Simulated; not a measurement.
## BSiH$_{3}$ClF: molecular dynamics (part 1 of 2)

BSiH$_{3}$ClF, SMILES FB[SiH2]Cl, computed with RKS BLYP-d4/def2-SVP.

The geometry comes from this level: PBE0-D4/def2-TZVP. Figures and captions count atoms from 1; the log counts them from 0 in places.

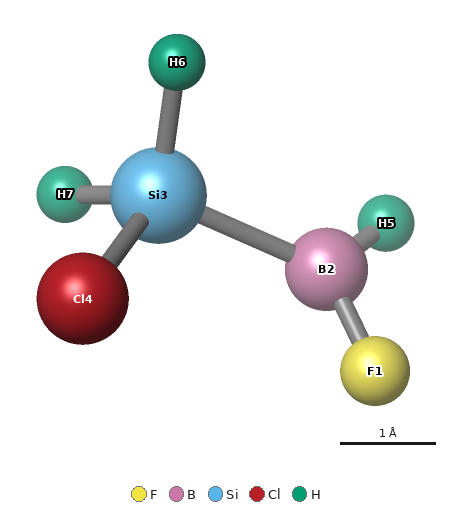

*The starting structure (ball-and-stick view, seen at a tilt; atoms are numbered from 1 in the order of the input).*

The input
```yaml
crystal:
  periodic: [false, false, false]
  atoms:
    - {symbol: F, position_ang: [-1.076389, -1.882414, -0.182574]}
    - {symbol: B, position_ang: [-0.054231, -1.203015, 0.293258]}
    - {symbol: Si, position_ang: [0.170335, 0.774618, -0.124266]}
    - {symbol: Cl, position_ang: [-1.343737, 1.478429, -1.329276]}
    - {symbol: H, position_ang: [0.728687, -1.807160, 0.979013]}
    - {symbol: H, position_ang: [0.171223, 1.565025, 1.135269]}
    - {symbol: H, position_ang: [1.465413, 1.006517, -0.817124]}
basis:
  gaussian: {orbitals: def2-SVP}
hamiltonian: {xc: {name: BLYP}, dispersion: d4}
md: {timestep: 0.5 fs, n_steps: 50, ensemble: nve, temperature: 700, initial_velocities: maxwell_boltzmann, seed: 937}
```

Launch command:
```bash
dft run in.yaml --threads 2 --pin off --events-out ev --progress --plain --max-ram 4352MiB
```

What the program printed
```
Functional definition: BLYP
  name "BLYP"
  cite "Becke, Phys. Rev. A 38, 3098 (1988) doi:10.1103/PhysRevA.38.3098"
  cite "Lee, Yang & Parr, Phys. Rev. B 37, 785 (1988) doi:10.1103/PhysRevB.37.785"
  parameter beta = 0.0042
  parameter a = 0.04918
  parameter b = 0.132
  parameter c = 0.2533
  parameter d = 0.349
  exchange = b88_x(beta = beta)
  correlation = lyp_c(a = a, b = b, c = c, d = d)
867 factors; their error is unknown
mean field evaluation 1: about -23832.5153 eV, gradient 2.7e1 eV
mean field evaluation 2: about -23831.6028 eV, gradient 4.1e1 eV
mean field evaluation 4: about -23834.1699 eV, gradient 1.2e0 eV
mean field evaluation 8: about -23834.1752 eV, gradient 3.4e-2 eV
mean field evaluation 16: about -23834.1160 eV, gradient 3.7e-5 eV
mean field -23834.11604126 eV, -875.8876091721 hartree, gradient 3.7e-5 eV, S^2 0.000000; 0 other end points of the search recorded, 0 dependent functions left out
the calculation of the forces begins
reference -23834.11635617 eV, -875.8876207450 hartree; 24, 24 occupied and 55, 55 virtual orbitals, 867 factors
md step     0: t =     0.00 fs  T =   700.0 K  F+E_penalty+E_count = -23834.41927304 eV  E_kin = 0.452410 eV  conserved = -23833.96686304 eV  (25 SCF iters)
these checks for a lower state are left out or cut short: starts, cluster_reference, orbital_swaps, neighbouring_geometries, increment
867 factors; their error is unknown
mean field -23834.11179879 eV, -875.8874532644 hartree, gradient 5.6e-6 eV, S^2 0.000000; 0 other end points of the search recorded, 0 dependent functions left out
the calculation of the forces begins
reference -23834.11211458 eV, -875.8874648693 hartree; 24, 24 occupied and 55, 55 virtual orbitals, 867 factors
md step     1: t =     0.50 fs  T =   693.5 K  F+E_penalty+E_count = -23834.41496619 eV  E_kin = 0.448200 eV  conserved = -23833.96676587 eV  (28 SCF iters, 3 dispersion substeps)
[... from here on the SCF iterations and repeated set-up lines of each step are left out, up to the last step ...]
md step     2: t =     1.00 fs  T =   665.5 K  F+E_penalty+E_count = -23834.39668546 eV  E_kin = 0.430129 eV  conserved = -23833.96655689 eV  (27 SCF iters, 3 dispersion substeps)
md step     3: t =     1.50 fs  T =   620.7 K  F+E_penalty+E_count = -23834.36743133 eV  E_kin = 0.401139 eV  conserved = -23833.96629270 eV  (27 SCF iters, 3 dispersion substeps)
md step     4: t =     2.00 fs  T =   564.9 K  F+E_penalty+E_count = -23834.33114104 eV  E_kin = 0.365114 eV  conserved = -23833.96602667 eV  (27 SCF iters, 3 dispersion substeps)
md step     5: t =     2.50 fs  T =   504.5 K  F+E_penalty+E_count = -23834.29187798 eV  E_kin = 0.326086 eV  conserved = -23833.96579212 eV  (28 SCF iters, 3 dispersion substeps)
md step     6: t =     3.00 fs  T =   445.1 K  F+E_penalty+E_count = -23834.25327868 eV  E_kin = 0.287675 eV  conserved = -23833.96560372 eV  (28 SCF iters, 3 dispersion substeps)
md step     7: t =     3.50 fs  T =   391.2 K  F+E_penalty+E_count = -23834.21828403 eV  E_kin = 0.252822 eV  conserved = -23833.96546220 eV  (29 SCF iters, 3 dispersion substeps)
md step     8: t =     4.00 fs  T =   346.2 K  F+E_penalty+E_count = -23834.18910364 eV  E_kin = 0.223742 eV  conserved = -23833.96536151 eV  (28 SCF iters, 3 dispersion substeps)
md step     9: t =     4.50 fs  T =   312.6 K  F+E_penalty+E_count = -23834.16730588 eV  E_kin = 0.202010 eV  conserved = -23833.96529590 eV  (29 SCF iters, 3 dispersion substeps)
md step    10: t =     5.00 fs  T =   291.9 K  F+E_penalty+E_count = -23834.15391891 eV  E_kin = 0.188655 eV  conserved = -23833.96526391 eV  (29 SCF iters, 3 dispersion substeps)
md step    11: t =     5.50 fs  T =   285.0 K  F+E_penalty+E_count = -23834.14946610 eV  E_kin = 0.184197 eV  conserved = -23833.96526913 eV  (29 SCF iters, 3 dispersion substeps)
md step    12: t =     6.00 fs  T =   291.8 K  F+E_penalty+E_count = -23834.15391386 eV  E_kin = 0.188596 eV  conserved = -23833.96531831 eV  (28 SCF iters, 3 dispersion substeps)
md step    13: t =     6.50 fs  T =   311.2 K  F+E_penalty+E_count = -23834.16655633 eV  E_kin = 0.201138 eV  conserved = -23833.96541867 eV  (29 SCF iters, 3 dispersion substeps)
md step    14: t =     7.00 fs  T =   340.9 K  F+E_penalty+E_count = -23834.18588965 eV  E_kin = 0.220316 eV  conserved = -23833.96557353 eV  (28 SCF iters, 3 dispersion substeps)
md step    15: t =     7.50 fs  T =   377.2 K  F+E_penalty+E_count = -23834.20955085 eV  E_kin = 0.243772 eV  conserved = -23833.96577873 eV  (28 SCF iters, 3 dispersion substeps)
md step    16: t =     8.00 fs  T =   415.2 K  F+E_penalty+E_count = -23834.23439302 eV  E_kin = 0.268374 eV  conserved = -23833.96601931 eV  (28 SCF iters, 3 dispersion substeps)
md step    17: t =     8.50 fs  T =   449.5 K  F+E_penalty+E_count = -23834.25675021 eV  E_kin = 0.290482 eV  conserved = -23833.96626819 eV  (25 SCF iters, 3 dispersion substeps)
md step    18: t =     9.00 fs  T =   474.1 K  F+E_penalty+E_count = -23834.27290423 eV  E_kin = 0.306421 eV  conserved = -23833.96648371 eV  (29 SCF iters, 3 dispersion substeps)
md step    19: t =     9.50 fs  T =   484.5 K  F+E_penalty+E_count = -23834.27973945 eV  E_kin = 0.313123 eV  conserved = -23833.96661635 eV  (28 SCF iters, 3 dispersion substeps)
md step    20: t =    10.00 fs  T =   477.9 K  F+E_penalty+E_count = -23834.27550223 eV  E_kin = 0.308881 eV  conserved = -23833.96662135 eV  (29 SCF iters, 3 dispersion substeps)
md step    21: t =    10.50 fs  T =   454.9 K  F+E_penalty+E_count = -23834.26049186 eV  E_kin = 0.294023 eV  conserved = -23833.96646839 eV  (28 SCF iters, 3 dispersion substeps)
md step    22: t =    11.00 fs  T =   419.8 K  F+E_penalty+E_count = -23834.23745680 eV  E_kin = 0.271291 eV  conserved = -23833.96616617 eV  (29 SCF iters, 3 dispersion substeps)
md step    23: t =    11.50 fs  T =   380.1 K  F+E_penalty+E_count = -23834.21140405 eV  E_kin = 0.245632 eV  conserved = -23833.96577183 eV  (28 SCF iters, 3 dispersion substeps)
md step    24: t =    12.00 fs  T =   345.5 K  F+E_penalty+E_count = -23834.18867390 eV  E_kin = 0.223289 eV  conserved = -23833.96538479 eV  (29 SCF iters, 3 dispersion substeps)
md step    25: t =    12.50 fs  T =   325.4 K  F+E_penalty+E_count = -23834.17539397 eV  E_kin = 0.210276 eV  conserved = -23833.96511794 eV  (27 SCF iters, 3 dispersion substeps)
md step    26: t =    13.00 fs  T =   326.0 K  F+E_penalty+E_count = -23834.17575934 eV  E_kin = 0.210705 eV  conserved = -23833.96505419 eV  (29 SCF iters, 3 dispersion substeps)
md step    27: t =    13.50 fs  T =   349.0 K  F+E_penalty+E_count = -23834.19077696 eV  E_kin = 0.225565 eV  conserved = -23833.96521193 eV  (29 SCF iters, 3 dispersion substeps)
md step    28: t =    14.00 fs  T =   390.6 K  F+E_penalty+E_count = -23834.21798278 eV  E_kin = 0.252444 eV  conserved = -23833.96553898 eV  (29 SCF iters, 3 dispersion substeps)
md step    29: t =    14.50 fs  T =   443.0 K  F+E_penalty+E_count = -23834.25222226 eV  E_kin = 0.286284 eV  conserved = -23833.96593785 eV  (28 SCF iters, 3 dispersion substeps)
md step    30: t =    15.00 fs  T =   496.4 K  F+E_penalty+E_count = -23834.28712503 eV  E_kin = 0.320818 eV  conserved = -23833.96630705 eV  (28 SCF iters, 3 dispersion substeps)
md step    31: t =    15.50 fs  T =   541.7 K  F+E_penalty+E_count = -23834.31667530 eV  E_kin = 0.350103 eV  conserved = -23833.96657272 eV  (29 SCF iters, 3 dispersion substeps)
md step    32: t =    16.00 fs  T =   572.0 K  F+E_penalty+E_count = -23834.33638583 eV  E_kin = 0.369684 eV  conserved = -23833.96670187 eV  (29 SCF iters, 3 dispersion substeps)
md step    33: t =    16.50 fs  T =   583.6 K  F+E_penalty+E_count = -23834.34386555 eV  E_kin = 0.377168 eV  conserved = -23833.96669758 eV  (29 SCF iters, 3 dispersion substeps)
md step    34: t =    17.00 fs  T =   576.0 K  F+E_penalty+E_count = -23834.33883881 eV  E_kin = 0.372255 eV  conserved = -23833.96658354 eV  (29 SCF iters, 3 dispersion substeps)
md step    35: t =    17.50 fs  T =   551.5 K  F+E_penalty+E_count = -23834.32281153 eV  E_kin = 0.356419 eV  conserved = -23833.96639214 eV  (25 SCF iters, 3 dispersion substeps)
md step    36: t =    18.00 fs  T =   514.3 K  F+E_penalty+E_count = -23834.29857053 eV  E_kin = 0.332411 eV  conserved = -23833.96615903 eV  (29 SCF iters, 3 dispersion substeps)
md step    37: t =    18.50 fs  T =   469.9 K  F+E_penalty+E_count = -23834.26963610 eV  E_kin = 0.303722 eV  conserved = -23833.96591418 eV  (29 SCF iters, 3 dispersion substeps)
md step    38: t =    19.00 fs  T =   424.1 K  F+E_penalty+E_count = -23834.23975737 eV  E_kin = 0.274075 eV  conserved = -23833.96568255 eV  (29 SCF iters, 3 dispersion substeps)
md step    39: t =    19.50 fs  T =   382.2 K  F+E_penalty+E_count = -23834.21248717 eV  E_kin = 0.247004 eV  conserved = -23833.96548306 eV  (29 SCF iters, 3 dispersion substeps)
md step    40: t =    20.00 fs  T =   349.0 K  F+E_penalty+E_count = -23834.19086870 eV  E_kin = 0.225539 eV  conserved = -23833.96532944 eV  (29 SCF iters, 3 dispersion substeps)
md step    41: t =    20.50 fs  T =   328.0 K  F+E_penalty+E_count = -23834.17723126 eV  E_kin = 0.212001 eV  conserved = -23833.96523066 eV  (29 SCF iters, 3 dispersion substeps)
md step    42: t =    21.00 fs  T =   321.6 K  F+E_penalty+E_count = -23834.17306666 eV  E_kin = 0.207874 eV  conserved = -23833.96519287 eV  (29 SCF iters, 3 dispersion substeps)
md step    43: t =    21.50 fs  T =   330.7 K  F+E_penalty+E_count = -23834.17894684 eV  E_kin = 0.213726 eV  conserved = -23833.96522036 eV  (29 SCF iters, 3 dispersion substeps)
md step    44: t =    22.00 fs  T =   354.5 K  F+E_penalty+E_count = -23834.19446068 eV  E_kin = 0.229145 eV  conserved = -23833.96531564 eV  (29 SCF iters, 3 dispersion substeps)
md step    45: t =    22.50 fs  T =   391.0 K  F+E_penalty+E_count = -23834.21816740 eV  E_kin = 0.252689 eV  conserved = -23833.96547800 eV  (29 SCF iters, 3 dispersion substeps)
md step    46: t =    23.00 fs  T =   436.2 K  F+E_penalty+E_count = -23834.24758838 eV  E_kin = 0.281886 eV  conserved = -23833.96570224 eV  (29 SCF iters, 3 dispersion substeps)
md step    47: t =    23.50 fs  T =   484.8 K  F+E_penalty+E_count = -23834.27928056 eV  E_kin = 0.313306 eV  conserved = -23833.96597439 eV  (29 SCF iters, 3 dispersion substeps)
md step    48: t =    24.00 fs  T =   530.4 K  F+E_penalty+E_count = -23834.30905966 eV  E_kin = 0.342791 eV  conserved = -23833.96626911 eV  (29 SCF iters, 3 dispersion substeps)
md step    49: t =    24.50 fs  T =   566.1 K  F+E_penalty+E_count = -23834.33242409 eV  E_kin = 0.365875 eV  conserved = -23833.96654908 eV  (29 SCF iters, 3 dispersion substeps)
these checks for a lower state are left out or cut short: starts, cluster_reference, orbital_swaps, neighbouring_geometries, increment
867 factors; their error is unknown
mean field -23834.04402579 eV, -875.8849626527 hartree, gradient 8.4e-6 eV, S^2 0.000000; 0 other end points of the search recorded, 0 dependent functions left out
the calculation of the forces begins
reference -23834.04434460 eV, -875.8849743686 hartree; 24, 24 occupied and 55, 55 virtual orbitals, 867 factors
867 factors; their error is unknown
mean field evaluation 416: about -23834.0440 eV, gradient 2.9e-5 eV
mean field -23834.04402579 eV, -875.8849626527 hartree, gradient 8.3e-6 eV, S^2 0.000000; 1 other end points of the search recorded, 0 dependent functions left out
the calculation of the forces begins
reference -23834.04434460 eV, -875.8849743686 hartree; 24, 24 occupied and 55, 55 virtual orbitals, 867 factors
md step    50: t =    25.00 fs  T =   585.5 K  F+E_penalty+E_count = -23834.34518672 eV  E_kin = 0.378424 eV  conserved = -23833.96676260 eV  (25 SCF iters, 3 dispersion substeps)
```

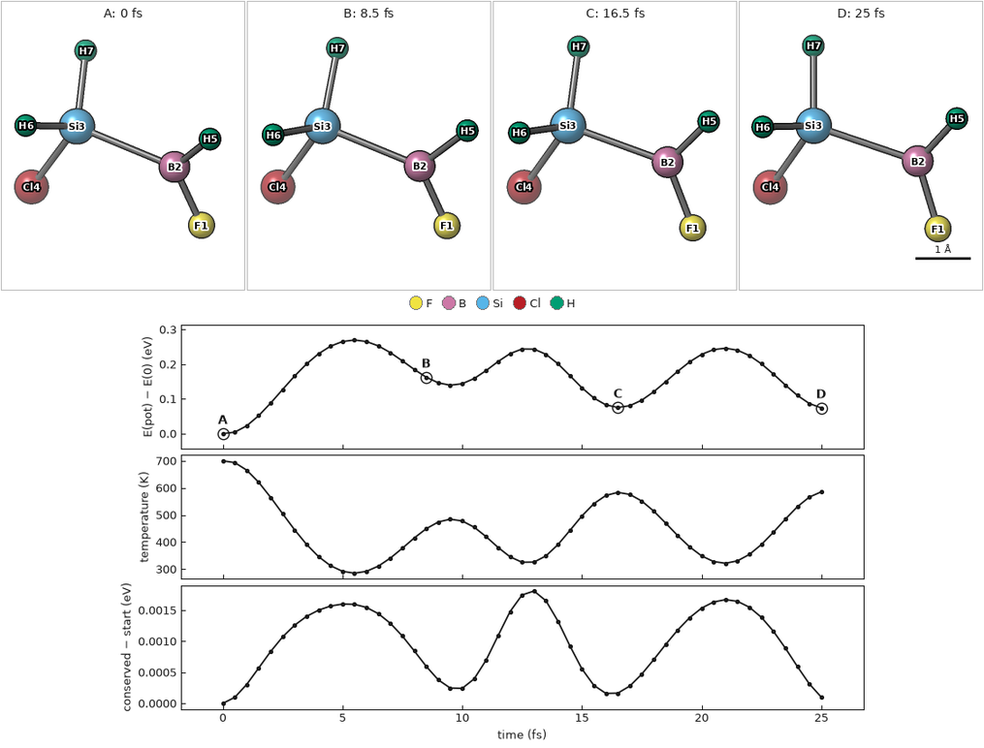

*Frames of the molecular dynamics (ball-and-stick, seen at a tilt) above the curves, on which the letters mark them.*

The trajectory kept here has 51 frames over 25 fs. The temperature starts at 700 K, ranges from 285 to 700 K and averages 447 K over the second half. The potential energy ends 0.074 eV above its first value. The conserved quantity stays within 0.0018 eV. After an unweighted best fit of the last frame on the first, the root-mean-square displacement is 0.21 Å.

```
Total energy: -23834.34550553 eV, -875.8960418284 hartree
Atom 0 at    -1.144404    -1.872667    -0.101835 Å, force     0.827476     0.086827     0.034450 eV/Å
Atom 1 at     0.025509    -1.247663     0.104629 Å, force    -0.307949     0.406927     0.445840 eV/Å
Atom 2 at     0.177551     0.796159    -0.050876 Å, force     0.073327     0.275865    -0.255637 eV/Å
Atom 3 at    -1.347218     1.464590    -1.369727 Å, force     0.201349     0.028364     0.194252 eV/Å
Atom 4 at     1.036095    -1.820886     0.503368 Å, force    -0.373634    -0.399157    -0.193000 eV/Å
Atom 5 at     0.136389     1.576824     1.248789 Å, force    -0.250027    -0.268695    -0.060618 eV/Å
Atom 6 at     1.540988     1.190085    -0.576029 Å, force    -0.170541    -0.130131    -0.165286 eV/Å
Dipole moment:     0.247354    -0.164188     0.190989 e Å
```

Trajectory as extended XYZ (Å, eV, eV/Å), 28 of the 51 frames kept, from step=0 to step=50
```
7
Properties=species:S:1:pos:R:3:forces:R:3 step=0 time_fs=0.0 energy=-23834.41927 temperature=700.0
F    -1.0764   -1.8824   -0.1826   -0.5048  -0.3381  -0.2344
B    -0.0542   -1.2030    0.2933    0.1803   0.3714   0.0111
Si    0.1703    0.7746   -0.1243    0.3146  -0.2668   0.2845
Cl   -1.3437    1.4784   -1.3293   -0.6123   0.2419  -0.4747
H     0.7287   -1.8072    0.9790    0.2872  -0.1927   0.2441
H     0.1712    1.5650    1.1353    0.0532   0.1417   0.2574
H     1.4654    1.0065   -0.8171    0.2819   0.0427  -0.0880
7
Properties=species:S:1:pos:R:3:forces:R:3 step=2 time_fs=1.0 energy=-23834.39668 temperature=665.5
F    -1.0745   -1.8807   -0.1780   -0.9098  -0.4826  -0.3972
B    -0.0585   -1.2010    0.2870    0.3931   0.5284  -0.0420
Si    0.1688    0.7754   -0.1239    0.7691   0.0605   0.5701
Cl   -1.3425    1.4770   -1.3294   -0.6152   0.2670  -0.5065
H     0.7318   -1.8243    0.9277    0.4988  -0.2410   0.4323
H     0.1426    1.5695    1.1770    0.1250  -0.1389  -0.2849
H     1.5020    0.9944   -0.8308   -0.2610   0.0066   0.2282
7
Properties=species:S:1:pos:R:3:forces:R:3 step=4 time_fs=2.0 energy=-23834.33114 temperature=564.9
F    -1.0731   -1.8792   -0.1736   -1.2832  -0.6088  -0.5338
B    -0.0625   -1.1986    0.2807    0.6972   0.5702  -0.0050
Si    0.1676    0.7761   -0.1233    1.0948   0.2964   0.8086
Cl   -1.3415    1.4756   -1.3297   -0.6125   0.2888  -0.5315
H     0.7395   -1.8438    0.8804    0.5861  -0.1969   0.5059
H     0.1153    1.5727    1.2160    0.2000  -0.3434  -0.7116
H     1.5362    0.9823   -0.8423   -0.6824  -0.0062   0.4675
7
Properties=species:S:1:pos:R:3:forces:R:3 step=6 time_fs=3.0 energy=-23834.25328 temperature=445.1
F    -1.0723   -1.8780   -0.1696   -1.5939  -0.7055  -0.6318
B    -0.0658   -1.1956    0.2743    1.0807   0.4730   0.1033
Si    0.1667    0.7770   -0.1225    1.2827   0.4369   0.9834
Cl   -1.3407    1.4743   -1.3302   -0.6045   0.3065  -0.5498
H     0.7528   -1.8651    0.8379    0.5279  -0.0486   0.4727
H     0.0898    1.5726    1.2483    0.2697  -0.4642  -0.9996
H     1.5640    0.9702   -0.8494   -0.9626   0.0021   0.6218
```

The run behind this (7 atoms in its input) took 48 s of wall time on 2 threads of Arm Neoverse V2. The host was shared, so the time is rough. The program was a development build.
